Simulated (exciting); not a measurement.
# A series of single points on CaPb

System: CaPb (P4/mmm, 2 atoms in the cell).
Method: Kohn-Sham DFT of a periodic cell, PBEsol, all-electron LAPW+lo, shipped species files, no spin polarisation (exciting sodium).

The 7 runs differ only in the geometry, by an even scaling of the cell at fixed fractional positions. The structure derives from a Materials Project entry.

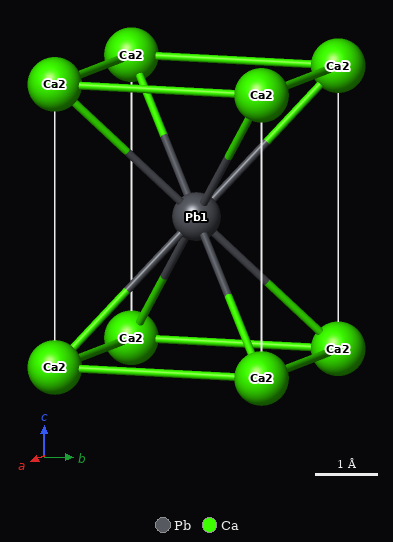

Figure 1. The structure of run 4 (ball-and-stick view of the cell of the calculation, seen slightly off an axis; atoms are numbered from 1 in the order of the input).

## Input of run 4
```
<input>
  <title>CaPb</title>
  <structure speciespath="./" tshift="false">
    <crystal scale="1">
      <basevect>6.739964460325 0.000000000000 0.000000000000</basevect>
      <basevect>0.000000000000 6.739964460325 0.000000000000</basevect>
      <basevect>0.000000000000 0.000000000000 8.744730110549</basevect>
    </crystal>
    <species speciesfile="Pb.xml" rmt="2.3">
      <atom coord="0.500000000000 0.500000000000 0.500000000000"/>
    </species>
    <species speciesfile="Ca.xml" rmt="2.2">
      <atom coord="0.000000000000 0.000000000000 0.000000000000"/>
    </species>
  </structure>
  <groundstate do="fromscratch" ngridk="8 8 6" rgkmax="8.6" gmaxvr="14" lmaxapw="10" lmaxmat="10" lmaxvr="8" xctype="GGA_PBE_SOL" stype="Fermi Dirac" swidth="0.00183747" nempty="10" ValenceRelativity="iora*" epsengy="1e-05" epspot="1e-05" maxscl="60" tforce="true" outputlevel="normal"/>
</input>
```

Command:
```bash
OMP_NUM_THREADS=1 exciting_smp
```

Lattice vectors (Å) and fractional positions of run 4:
```
   3.566636    0.000000    0.000000
   0.000000    3.566636    0.000000
   0.000000    0.000000    4.627512
Pb  0.500000  0.500000  0.500000
Ca  0.000000  0.000000  0.000000
```

Run 5 has the same physical settings and fractional positions; its lattice vectors (Å) are:
```
   3.590256    0.000000    0.000000
   0.000000    3.590256    0.000000
   0.000000    0.000000    4.658159
```

## Results, with one run withheld

| run | volume per atom (Å³) | free energy per atom, from the lowest run given (meV) |
| --- | --- | --- |
| 1 | 27.667 | 2.85 |
| 2 | 28.256 | 0.00 |
| 3 | 28.844 | 0.28 |
| 4 | 29.433 | 3.25 |
| 5 | 30.022 | ? |
| 6 | 30.610 | 16.65 |
| 7 | 31.199 | 26.39 |

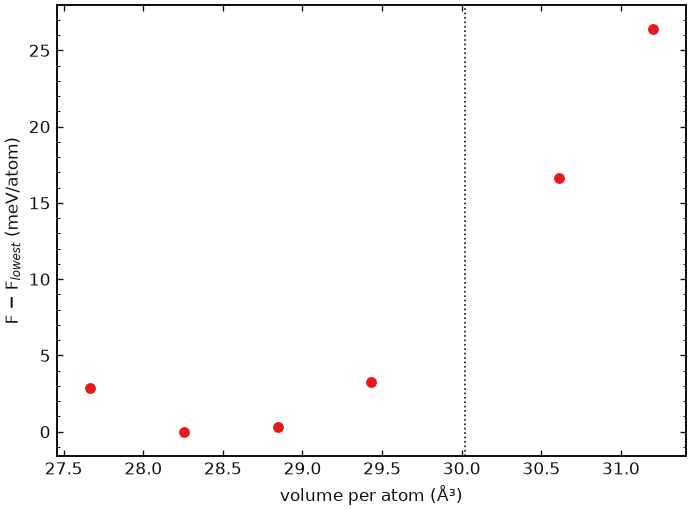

Figure 2. Free energy per atom of the runs given; the dotted line marks run 5.

Estimate the energy of run 5 from the others.

A cubic polynomial in V^(−2/3) (the Birch–Murnaghan form), fitted to the 6 runs given, misses them by at most 0.05 meV per atom. With x = V^(−2/3) − 0.10524 Å⁻², it reads F = 2.3214 − 2644.6 x + 6.7588e+05 x² + 1.1662e+06 x³ (meV per atom). At run 5 it gives 8.84 meV per atom, and the run itself gives 8.92. The fit has its minimum at 28.496 Å³ per atom, where V d²F/dV² gives 39.2 GPa. Cell shape and fractional positions are held, so this is the stiffness under even scaling; the relaxed bulk modulus wasn't computed.

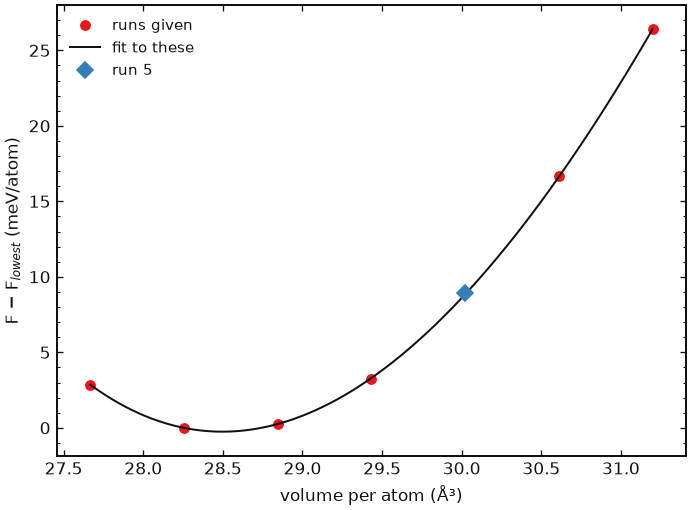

Figure 3. The fit and the withheld run.

## Some lines of the output (run 5)
```
[...]
 DOS at Fermi energy (states/Ha/cell)       :        20.72810874
 Absolute change in total energy   (target) :  0.686906E-03  ( 0.100000E-04)
 Total energy                               :    -21602.64830917
 Fermi energy                               :         0.22934397
 DOS at Fermi energy (states/Ha/cell)       :        20.72819077
 Absolute change in total energy   (target) :  0.123917E-04  ( 0.100000E-04)
 Total energy                               :    -21602.64831405
 DOS at Fermi energy (states/Ha/cell)       :        20.72817577
 Absolute change in total energy   (target) :  0.488459E-05  ( 0.100000E-04)
 Total energy                               :    -21602.64831270
 DOS at Fermi energy (states/Ha/cell)       :        20.72817451
 Absolute change in total energy   (target) :  0.135180E-05  ( 0.100000E-04)
 Total energy                               :    -21602.64831392
 DOS at Fermi energy (states/Ha/cell)       :        20.72817554
```

Notes: Spin–orbit coupling is left out, which matters for Pb.

Wall time of the runs with 2 atoms in the input: PBEsol equation of state (6 runs), 2.8 to 3.5 min each; PBEsol single point, 3.3 min. They ran on one thread of Arm Neoverse V1. The times give a sense of scale, and aren't a controlled comparison. The hosts were shared with other jobs, which can slow a run.
